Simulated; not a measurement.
**Si₂ (triplet): wB97M-V, B2PLYP over a scan of the distance Si1–Si2, 6-31G**

How well do these functionals follow the top wave-function level for Si₂ (triplet) over a scan of the distance Si1–Si2?

Computed with an electronic-structure code, Gaussian basis. Level: 6-31G, all electrons in the functionals, frozen cores in the correlation of double hybrids and RPA.

Plan: wB97M-V, B2PLYP, at 1.809 Å; 2.044 Å; 2.255 Å; 2.533 Å; 2.735 Å; 3.152 Å; 3.668 Å; 4.201 Å; 5.074 Å; 6.168 Å; 7.578 Å (not every functional at every point).

29 further runs of the same task are left out: 19 that didn't finish, 10 set aside as unsound or not needed. Runs told in other sessions of the task aren't counted.

## 1. What is computed

The geometry derives from a PBE0/def2-TZVP stationary point (not a proven minimum). One bond is set to the value named and the two fragments are kept rigid.

2 atoms, charge 0, spin multiplicity 3.

Atoms are counted from 1 here; the program's logs count them from 0.

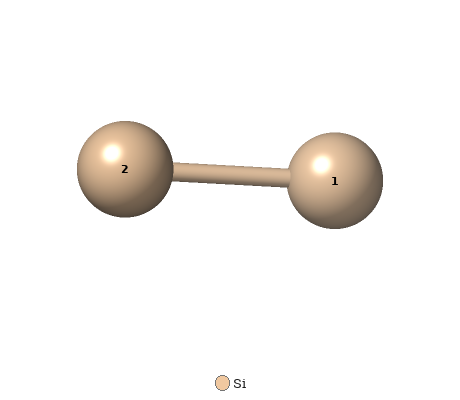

The structure; silicon light orange; atoms are numbered from 1 in the order of the file.

No dispersion term is added; wB97M-V holds VV10 nonlocal correlation.

The geometry shown and the zero of energy belong to the point 2.255 Å. The yardstick, FCI, and other wave-function levels (R restricted, U unrestricted, valence and pair active spaces) come from earlier runs.

## 2. wB97M-V, 1.809 Å

The input, in.yaml:

```yaml
crystal:
  periodic: [false, false, false]
  atoms:
    - {symbol: Si, position_ang: [0.000000, 0.000000, 0.000000]}
    - {symbol: Si, position_ang: [0.000000, 0.000000, 1.809000]}
basis:
  gaussian: {orbitals: 6-31G}
magnetization: {spin_polarized: true, initial_magnetization: 2}
hamiltonian: {xc: {name: wB97M-V}}
output: {forces: true, orbitals: {seedname: orbitals}}
```

On the command line:

```sh
$ dft run in.yaml --threads 1 --pin off --events-out ev --progress --plain --max-ram 2393MiB
```

Standard output (excerpt; [...] marks lines left out):

```text
Functional definition: wB97M-V
  name "wB97M-V"
  cite "Mardirossian & Head-Gordon, J. Chem. Phys. 144, 214110 (2016) doi:10.1063/1.4952647"
  cite "Becke, J. Chem. Phys. 107, 8554 (1997) doi:10.1063/1.475007"
  cite "Vydrov & Van Voorhis, J. Chem. Phys. 133, 244103 (2010) doi:10.1063/1.3521275"
  # Of w^i u^j: cxij and so on, Table III.
[...]
  gx(w, u) = 1 - cx + cx01*u + cx10*w
  gss(w, u) = css00 + css04*u^4 + css10*w + css20*w^2 + css43*w^4*u^3
  gos(w, u) = cos00 + cos10*w + (cos20 + cos21*u)*w^2 + (cos60 + cos61*u)*w^6
[...]
      + integral(e_c_pw_mod_opposite_spin*gos(b97_w_opposite, b97_u_opposite)) + vv10(b, c)
280 factors; integrals over basis functions are off by at most 8.4e-5 eV
128 factors; integrals over basis functions are off by at most 6.0e-6 eV
[...]
mean field -15746.44282007 eV, -578.6711003153 hartree, gradient 1.8e-5 eV, S^2 2.002905; 1 other end points of the search recorded, 0 dependent functions left out
[...]
reference -15746.44284819 eV, -578.6711013487 hartree; 15, 13 occupied and 11, 13 virtual orbitals, 280 factors
Total energy: -15746.44284819 eV, -578.6711013487 hartree
Atom 0 at     0.000000     0.000000     0.000000 Å, force     0.000000    -0.000000   -13.748610 eV/Å
Atom 1 at     0.000000     0.000000     1.809000 Å, force    -0.000000     0.000000    13.748610 eV/Å
Dipole moment:     0.000000     0.000000     0.000000 e Å
```

It took 3.5 s on 1 thread of Arm Neoverse V1, shared host.

From the report: ⟨S²⟩ of the determinant 2.003 (pure triplet: 2.00).

## 3. wB97M-V, 2.044 Å

in.yaml: that of step 2 with these lines changed.

```diff
@@ -4,3 +4,3 @@
     - {symbol: Si, position_ang: [0.000000, 0.000000, 0.000000]}
-    - {symbol: Si, position_ang: [0.000000, 0.000000, 1.809000]}
+    - {symbol: Si, position_ang: [0.000000, 0.000000, 2.044000]}
 basis:
```

The command is unchanged.

Standard output (excerpt; [...] marks lines left out):

```text
Functional definition: wB97M-V
  name "wB97M-V"
  cite "Mardirossian & Head-Gordon, J. Chem. Phys. 144, 214110 (2016) doi:10.1063/1.4952647"
  cite "Becke, J. Chem. Phys. 107, 8554 (1997) doi:10.1063/1.475007"
  cite "Vydrov & Van Voorhis, J. Chem. Phys. 133, 244103 (2010) doi:10.1063/1.3521275"
  # Of w^i u^j: cxij and so on, Table III.
[...]
  gx(w, u) = 1 - cx + cx01*u + cx10*w
  gss(w, u) = css00 + css04*u^4 + css10*w + css20*w^2 + css43*w^4*u^3
  gos(w, u) = cos00 + cos10*w + (cos20 + cos21*u)*w^2 + (cos60 + cos61*u)*w^6
[...]
      + integral(e_c_pw_mod_opposite_spin*gos(b97_w_opposite, b97_u_opposite)) + vv10(b, c)
280 factors; integrals over basis functions are off by at most 1.2e-4 eV
128 factors; integrals over basis functions are off by at most 2.6e-6 eV
[...]
mean field -15748.31861436 eV, -578.7400344839 hartree, gradient 7.6e-6 eV, S^2 2.004155; 2 other end points of the search recorded, 0 dependent functions left out
[...]
reference -15748.31864266 eV, -578.7400355240 hartree; 15, 13 occupied and 11, 13 virtual orbitals, 280 factors
Total energy: -15748.31864266 eV, -578.7400355240 hartree
Atom 0 at     0.000000     0.000000     0.000000 Å, force     0.000000    -0.000000    -3.562515 eV/Å
Atom 1 at     0.000000     0.000000     2.044000 Å, force    -0.000000     0.000000     3.562515 eV/Å
Dipole moment:    -0.000000     0.000000     0.000000 e Å
```

Run time: 4.4 s. Hardware: 1 thread of Arm Neoverse V1, shared host.

From the report: ⟨S²⟩ of the determinant 2.004 (pure triplet: 2.00).

## 4. wB97M-V, 2.255 Å

The input, in.yaml:

```yaml
crystal:
  periodic: [false, false, false]
  atoms:
    - {symbol: Si, position_ang: [0.000000, 0.000000, 0.000000]}
    - {symbol: Si, position_ang: [0.000000, 0.000000, 2.254714]}
basis:
  gaussian: {orbitals: 6-31G}
magnetization: {spin_polarized: true, initial_magnetization: 2}
hamiltonian: {xc: {name: wB97M-V}}
output: {orbitals: {seedname: orbitals}}
```

The command is unchanged.

Standard output (excerpt; [...] marks lines left out):

```text
Functional definition: wB97M-V
  name "wB97M-V"
  cite "Mardirossian & Head-Gordon, J. Chem. Phys. 144, 214110 (2016) doi:10.1063/1.4952647"
  cite "Becke, J. Chem. Phys. 107, 8554 (1997) doi:10.1063/1.475007"
  cite "Vydrov & Van Voorhis, J. Chem. Phys. 133, 244103 (2010) doi:10.1063/1.3521275"
  # Of w^i u^j: cxij and so on, Table III.
[...]
  gx(w, u) = 1 - cx + cx01*u + cx10*w
  gss(w, u) = css00 + css04*u^4 + css10*w + css20*w^2 + css43*w^4*u^3
  gos(w, u) = cos00 + cos10*w + (cos20 + cos21*u)*w^2 + (cos60 + cos61*u)*w^6
[...]
      + integral(e_c_pw_mod_opposite_spin*gos(b97_w_opposite, b97_u_opposite)) + vv10(b, c)
280 factors; integrals over basis functions are off by at most 1.3e-4 eV
128 factors; integrals over basis functions are off by at most 2.7e-6 eV
[...]
mean field -15748.73981223 eV, -578.7555132203 hartree, gradient 4.5e-7 eV, S^2 2.001092; 2 other end points of the search recorded, 0 dependent functions left out
reference -15748.73984074 eV, -578.7555142678 hartree; 15, 13 occupied and 11, 13 virtual orbitals, 280 factors
Total energy: -15748.73984074 eV, -578.7555142678 hartree
```

Run time: 8 s. Hardware: 1 thread of Arm Neoverse V1, shared host.

From the report: ⟨S²⟩ of the determinant 2.001 (pure triplet: 2.00).

## 5. wB97M-V, 2.533 Å

in.yaml: that of step 4 with these lines changed.

```diff
@@ -4,3 +4,3 @@
     - {symbol: Si, position_ang: [0.000000, 0.000000, 0.000000]}
-    - {symbol: Si, position_ang: [0.000000, 0.000000, 2.254714]}
+    - {symbol: Si, position_ang: [0.000000, 0.000000, 2.533000]}
 basis:
```

Launched as before.

Standard output (excerpt; [...] marks lines left out):

```text
Functional definition: wB97M-V
  name "wB97M-V"
  cite "Mardirossian & Head-Gordon, J. Chem. Phys. 144, 214110 (2016) doi:10.1063/1.4952647"
  cite "Becke, J. Chem. Phys. 107, 8554 (1997) doi:10.1063/1.475007"
  cite "Vydrov & Van Voorhis, J. Chem. Phys. 133, 244103 (2010) doi:10.1063/1.3521275"
  # Of w^i u^j: cxij and so on, Table III.
[...]
  gx(w, u) = 1 - cx + cx01*u + cx10*w
  gss(w, u) = css00 + css04*u^4 + css10*w + css20*w^2 + css43*w^4*u^3
  gos(w, u) = cos00 + cos10*w + (cos20 + cos21*u)*w^2 + (cos60 + cos61*u)*w^6
[...]
      + integral(e_c_pw_mod_opposite_spin*gos(b97_w_opposite, b97_u_opposite)) + vv10(b, c)
280 factors; integrals over basis functions are off by at most 2.1e-4 eV
128 factors; integrals over basis functions are off by at most 2.8e-6 eV
[...]
mean field -15748.56390468 eV, -578.7490487369 hartree, gradient 8.5e-6 eV, S^2 2.000704; 3 other end points of the search recorded, 0 dependent functions left out
reference -15748.56393362 eV, -578.7490498006 hartree; 15, 13 occupied and 11, 13 virtual orbitals, 280 factors
Total energy: -15748.56393362 eV, -578.7490498006 hartree
```

It took 3.2 s on 1 thread of Arm Neoverse V1, shared host.

From the report: ⟨S²⟩ of the determinant 2.001 (pure triplet: 2.00).

From 2.255 Å: +17.0 kJ/mol.

## 6. wB97M-V, 2.735 Å

The input, in.yaml:

```yaml
crystal:
  periodic: [false, false, false]
  atoms:
    - {symbol: Si, position_ang: [0.000000, 0.000000, 0.000000]}
    - {symbol: Si, position_ang: [0.000000, 0.000000, 2.735000]}
basis:
  gaussian: {orbitals: 6-31G}
magnetization: {spin_polarized: true, initial_magnetization: 2}
hamiltonian: {xc: {name: wB97M-V}}
output: {forces: true, orbitals: {seedname: orbitals}}
```

The command is unchanged.

Standard output (excerpt; [...] marks lines left out):

```text
Functional definition: wB97M-V
  name "wB97M-V"
  cite "Mardirossian & Head-Gordon, J. Chem. Phys. 144, 214110 (2016) doi:10.1063/1.4952647"
  cite "Becke, J. Chem. Phys. 107, 8554 (1997) doi:10.1063/1.475007"
  cite "Vydrov & Van Voorhis, J. Chem. Phys. 133, 244103 (2010) doi:10.1063/1.3521275"
  # Of w^i u^j: cxij and so on, Table III.
[...]
  gx(w, u) = 1 - cx + cx01*u + cx10*w
  gss(w, u) = css00 + css04*u^4 + css10*w + css20*w^2 + css43*w^4*u^3
  gos(w, u) = cos00 + cos10*w + (cos20 + cos21*u)*w^2 + (cos60 + cos61*u)*w^6
[...]
      + integral(e_c_pw_mod_opposite_spin*gos(b97_w_opposite, b97_u_opposite)) + vv10(b, c)
280 factors; integrals over basis functions are off by at most 2.1e-4 eV
128 factors; integrals over basis functions are off by at most 2.8e-6 eV
[...]
mean field -15748.11935354 eV, -578.7327117838 hartree, gradient 9.5e-7 eV, S^2 2.000506; 3 other end points of the search recorded, 0 dependent functions left out
[...]
reference -15748.11938289 eV, -578.7327128625 hartree; 15, 13 occupied and 11, 13 virtual orbitals, 280 factors
Total energy: -15748.11938289 eV, -578.7327128625 hartree
Atom 0 at     0.000000     0.000000     0.000000 Å, force     0.000000    -0.000000     2.532888 eV/Å
Atom 1 at     0.000000     0.000000     2.735000 Å, force    -0.000000     0.000000    -2.532888 eV/Å
Dipole moment:     0.000000     0.000000     0.000000 e Å
```

Run time: 4 s. Hardware: 1 thread of Arm Neoverse V1, shared host.

From the report: ⟨S²⟩ of the determinant 2.001 (pure triplet: 2.00).

From 2.255 Å: +59.9 kJ/mol.

## 7. wB97M-V, 3.152 Å

in.yaml: that of step 6 with these lines changed.

```diff
@@ -4,3 +4,3 @@
     - {symbol: Si, position_ang: [0.000000, 0.000000, 0.000000]}
-    - {symbol: Si, position_ang: [0.000000, 0.000000, 2.735000]}
+    - {symbol: Si, position_ang: [0.000000, 0.000000, 3.152000]}
 basis:
```

Launched as before.

Standard output (excerpt; [...] marks lines left out):

```text
Functional definition: wB97M-V
  name "wB97M-V"
  cite "Mardirossian & Head-Gordon, J. Chem. Phys. 144, 214110 (2016) doi:10.1063/1.4952647"
  cite "Becke, J. Chem. Phys. 107, 8554 (1997) doi:10.1063/1.475007"
  cite "Vydrov & Van Voorhis, J. Chem. Phys. 133, 244103 (2010) doi:10.1063/1.3521275"
  # Of w^i u^j: cxij and so on, Table III.
[...]
  gx(w, u) = 1 - cx + cx01*u + cx10*w
  gss(w, u) = css00 + css04*u^4 + css10*w + css20*w^2 + css43*w^4*u^3
  gos(w, u) = cos00 + cos10*w + (cos20 + cos21*u)*w^2 + (cos60 + cos61*u)*w^6
[...]
      + integral(e_c_pw_mod_opposite_spin*gos(b97_w_opposite, b97_u_opposite)) + vv10(b, c)
280 factors; integrals over basis functions are off by at most 1.3e-4 eV
128 factors; integrals over basis functions are off by at most 2.7e-6 eV
[...]
mean field -15747.11358549 eV, -578.6957504896 hartree, gradient 1.6e-5 eV, S^2 2.000309; 6 other end points of the search recorded, 0 dependent functions left out
[...]
reference -15747.11361648 eV, -578.6957516288 hartree; 15, 13 occupied and 11, 13 virtual orbitals, 280 factors
Total energy: -15747.11361648 eV, -578.6957516288 hartree
Atom 0 at     0.000000     0.000000     0.000000 Å, force     0.000000    -0.000000     2.040518 eV/Å
Atom 1 at     0.000000     0.000000     3.152000 Å, force    -0.000000     0.000000    -2.040518 eV/Å
Dipole moment:    -0.000000    -0.000000     0.000000 e Å
```

Wall time 8.5 s (1 thread of Arm Neoverse V1, shared host).

From the report: ⟨S²⟩ of the determinant 2.000 (pure triplet: 2.00).

From 2.255 Å: +156.9 kJ/mol.

## 8. wB97M-V, 3.668 Å

in.yaml: that of step 7 with these lines changed.

```diff
@@ -4,3 +4,3 @@
     - {symbol: Si, position_ang: [0.000000, 0.000000, 0.000000]}
-    - {symbol: Si, position_ang: [0.000000, 0.000000, 3.152000]}
+    - {symbol: Si, position_ang: [0.000000, 0.000000, 3.668000]}
 basis:
```

The command is unchanged.

Standard output (excerpt; [...] marks lines left out):

```text
Functional definition: wB97M-V
  name "wB97M-V"
  cite "Mardirossian & Head-Gordon, J. Chem. Phys. 144, 214110 (2016) doi:10.1063/1.4952647"
  cite "Becke, J. Chem. Phys. 107, 8554 (1997) doi:10.1063/1.475007"
  cite "Vydrov & Van Voorhis, J. Chem. Phys. 133, 244103 (2010) doi:10.1063/1.3521275"
  # Of w^i u^j: cxij and so on, Table III.
[...]
  gx(w, u) = 1 - cx + cx01*u + cx10*w
  gss(w, u) = css00 + css04*u^4 + css10*w + css20*w^2 + css43*w^4*u^3
  gos(w, u) = cos00 + cos10*w + (cos20 + cos21*u)*w^2 + (cos60 + cos61*u)*w^6
[...]
      + integral(e_c_pw_mod_opposite_spin*gos(b97_w_opposite, b97_u_opposite)) + vv10(b, c)
280 factors; integrals over basis functions are off by at most 1.7e-4 eV
128 factors; integrals over basis functions are off by at most 2.9e-6 eV
[...]
mean field -15746.29843261 eV, -578.6657941739 hartree, gradient 2.5e-6 eV, S^2 2.490670; 12 other end points of the search recorded, 0 dependent functions left out
[...]
reference -15746.29846462 eV, -578.6657953504 hartree; 15, 13 occupied and 11, 13 virtual orbitals, 280 factors
Total energy: -15746.29846462 eV, -578.6657953504 hartree
Atom 0 at     0.000000     0.000000     0.000000 Å, force     0.000000    -0.000000     0.931818 eV/Å
Atom 1 at     0.000000     0.000000     3.668000 Å, force     0.000000    -0.000000    -0.931818 eV/Å
Dipole moment:    -0.000000    -0.000000     0.015511 e Å
```

Run time: 25 s. Hardware: 1 thread of Arm Neoverse V1, shared host.

From the report: ⟨S²⟩ of the determinant 2.491 (pure triplet: 2.00).

From 2.255 Å: +235.6 kJ/mol.

## 9. wB97M-V, 4.201 Å

in.yaml: that of step 8 with these lines changed.

```diff
@@ -4,3 +4,3 @@
     - {symbol: Si, position_ang: [0.000000, 0.000000, 0.000000]}
-    - {symbol: Si, position_ang: [0.000000, 0.000000, 3.668000]}
+    - {symbol: Si, position_ang: [0.000000, 0.000000, 4.201000]}
 basis:
```

The command is unchanged.

Standard output (excerpt; [...] marks lines left out):

```text
Functional definition: wB97M-V
  name "wB97M-V"
  cite "Mardirossian & Head-Gordon, J. Chem. Phys. 144, 214110 (2016) doi:10.1063/1.4952647"
  cite "Becke, J. Chem. Phys. 107, 8554 (1997) doi:10.1063/1.475007"
  cite "Vydrov & Van Voorhis, J. Chem. Phys. 133, 244103 (2010) doi:10.1063/1.3521275"
  # Of w^i u^j: cxij and so on, Table III.
[...]
  gx(w, u) = 1 - cx + cx01*u + cx10*w
  gss(w, u) = css00 + css04*u^4 + css10*w + css20*w^2 + css43*w^4*u^3
  gos(w, u) = cos00 + cos10*w + (cos20 + cos21*u)*w^2 + (cos60 + cos61*u)*w^6
[...]
      + integral(e_c_pw_mod_opposite_spin*gos(b97_w_opposite, b97_u_opposite)) + vv10(b, c)
280 factors; integrals over basis functions are off by at most 2.1e-4 eV
128 factors; integrals over basis functions are off by at most 3.0e-6 eV
[...]
mean field -15746.00239191 eV, -578.6549148790 hartree, gradient 3.3e-9 eV, S^2 2.843249; 15 other end points of the search recorded, 0 dependent functions left out
[...]
reference -15746.00242500 eV, -578.6549160950 hartree; 15, 13 occupied and 11, 13 virtual orbitals, 280 factors
Total energy: -15746.00242500 eV, -578.6549160950 hartree
Atom 0 at     0.000000     0.000000     0.000000 Å, force     0.000000    -0.000000     0.310559 eV/Å
Atom 1 at     0.000000     0.000000     4.201000 Å, force    -0.000000    -0.000000    -0.310559 eV/Å
Dipole moment:     0.000000     0.000000     0.005386 e Å
```

Run time: 45 s. Hardware: 1 thread of Arm Neoverse V1, shared host.

From the report: ⟨S²⟩ of the determinant 2.843 (pure triplet: 2.00). The determinant of wB97M-V (⟨S²⟩ 2.84) is far from a pure spin state, so its energy mixes those of several spin states; that is harmless only where they are near-degenerate.

From 2.255 Å: +264.1 kJ/mol.

## 10. wB97M-V, 5.074 Å

The input, in.yaml:

```yaml
crystal:
  periodic: [false, false, false]
  atoms:
    - {symbol: Si, position_ang: [0.000000, 0.000000, 0.000000]}
    - {symbol: Si, position_ang: [0.000000, 0.000000, 5.074000]}
basis:
  gaussian: {orbitals: 6-31G}
magnetization: {spin_polarized: true, initial_magnetization: 2}
hamiltonian: {xc: {name: wB97M-V}}
output: {orbitals: {seedname: orbitals}}
```

The command is unchanged.

Standard output (excerpt; [...] marks lines left out):

```text
Functional definition: wB97M-V
  name "wB97M-V"
  cite "Mardirossian & Head-Gordon, J. Chem. Phys. 144, 214110 (2016) doi:10.1063/1.4952647"
  cite "Becke, J. Chem. Phys. 107, 8554 (1997) doi:10.1063/1.475007"
  cite "Vydrov & Van Voorhis, J. Chem. Phys. 133, 244103 (2010) doi:10.1063/1.3521275"
  # Of w^i u^j: cxij and so on, Table III.
[...]
  gx(w, u) = 1 - cx + cx01*u + cx10*w
  gss(w, u) = css00 + css04*u^4 + css10*w + css20*w^2 + css43*w^4*u^3
  gos(w, u) = cos00 + cos10*w + (cos20 + cos21*u)*w^2 + (cos60 + cos61*u)*w^6
[...]
      + integral(e_c_pw_mod_opposite_spin*gos(b97_w_opposite, b97_u_opposite)) + vv10(b, c)
280 factors; integrals over basis functions are off by at most 2.6e-4 eV
128 factors; integrals over basis functions are off by at most 3.3e-6 eV
[...]
mean field -15745.86091451 eV, -578.6497156804 hartree, gradient 1.6e-6 eV, S^2 2.982830; 21 other end points of the search recorded, 0 dependent functions left out
reference -15745.86095004 eV, -578.6497169861 hartree; 15, 13 occupied and 11, 13 virtual orbitals, 280 factors
Total energy: -15745.86095004 eV, -578.6497169861 hartree
```

It took 2.3 min on 1 thread of Arm Neoverse V1, shared host.

From the report: ⟨S²⟩ of the determinant 2.983 (pure triplet: 2.00). The determinant of wB97M-V (⟨S²⟩ 2.98) is far from a pure spin state, so its energy mixes those of several spin states; that is harmless only where they are near-degenerate.

From 2.255 Å: +277.8 kJ/mol.

## 11. B2PLYP, 1.809 Å

The input, in.yaml:

```yaml
crystal:
  periodic: [false, false, false]
  atoms:
    - {symbol: Si, position_ang: [0.000000, 0.000000, 0.000000]}
    - {symbol: Si, position_ang: [0.000000, 0.000000, 1.809000]}
basis:
  gaussian: {orbitals: 6-31G}
magnetization: {spin_polarized: true, initial_magnetization: 2}
hamiltonian: {xc: {name: B2PLYP}}
correlation: {electrons: outside_noble_gas}
```

Launched as before.

Standard output (excerpt; [...] marks lines left out):

```text
Functional definition: B2PLYP
  name "B2PLYP"
  cite "Grimme, J. Chem. Phys. 124, 034108 (2006) doi:10.1063/1.2148954"
  cite "Becke, Phys. Rev. A 38, 3098 (1988) doi:10.1103/PhysRevA.38.3098"
  cite "Lee, Yang & Parr, Phys. Rev. B 37, 785 (1988) doi:10.1103/PhysRevB.37.785"
[...]
280 factors; integrals over basis functions are off by at most 8.4e-5 eV
[...]
mean field -15739.22347875 eV, -578.4057944152 hartree, gradient 2.7e-6 eV, S^2 2.004962; 4 other end points of the search recorded, 0 dependent functions left out
10 core orbitals not correlated: weight in the atoms' cores, before any rotation towards them, 1.000 or more for the frozen orbitals, at most 0.000 for the correlated occupied ones
reference -15739.22357953 eV, -578.4057981188 hartree; 5, 3 occupied and 11, 13 virtual orbitals, 280 factors
second order -3.05836894 eV of doubles, -0.00000000 eV of singles
Total energy: -15740.04933914 eV, -578.4361442249 hartree
```

Wall time 0.99 s (1 thread of Arm Neoverse V1, shared host).

From the report: ⟨S²⟩ of the determinant 2.005 (pure triplet: 2.00).

## 12. B2PLYP, 2.044 Å

in.yaml: that of step 11 with these lines changed.

```diff
@@ -4,3 +4,3 @@
     - {symbol: Si, position_ang: [0.000000, 0.000000, 0.000000]}
-    - {symbol: Si, position_ang: [0.000000, 0.000000, 1.809000]}
+    - {symbol: Si, position_ang: [0.000000, 0.000000, 2.044000]}
 basis:
```

Launched as before.

Standard output (excerpt; [...] marks lines left out):

```text
Functional definition: B2PLYP
  name "B2PLYP"
  cite "Grimme, J. Chem. Phys. 124, 034108 (2006) doi:10.1063/1.2148954"
  cite "Becke, Phys. Rev. A 38, 3098 (1988) doi:10.1103/PhysRevA.38.3098"
  cite "Lee, Yang & Parr, Phys. Rev. B 37, 785 (1988) doi:10.1103/PhysRevB.37.785"
[...]
280 factors; integrals over basis functions are off by at most 1.2e-4 eV
[...]
mean field -15741.15502440 eV, -578.4767774087 hartree, gradient 4.1e-6 eV, S^2 2.006800; 4 other end points of the search recorded, 0 dependent functions left out
10 core orbitals not correlated: weight in the atoms' cores, before any rotation towards them, 1.000 or more for the frozen orbitals, at most 0.000 for the correlated occupied ones
reference -15741.15512897 eV, -578.4767812516 hartree; 5, 3 occupied and 11, 13 virtual orbitals, 280 factors
second order -3.33210980 eV of doubles, -0.00000000 eV of singles
Total energy: -15742.05479862 eV, -578.5098435013 hartree
```

It took 1.1 s on 1 thread of Arm Neoverse V1, shared host.

From the report: ⟨S²⟩ of the determinant 2.007 (pure triplet: 2.00).

[end of part 1 of 2]
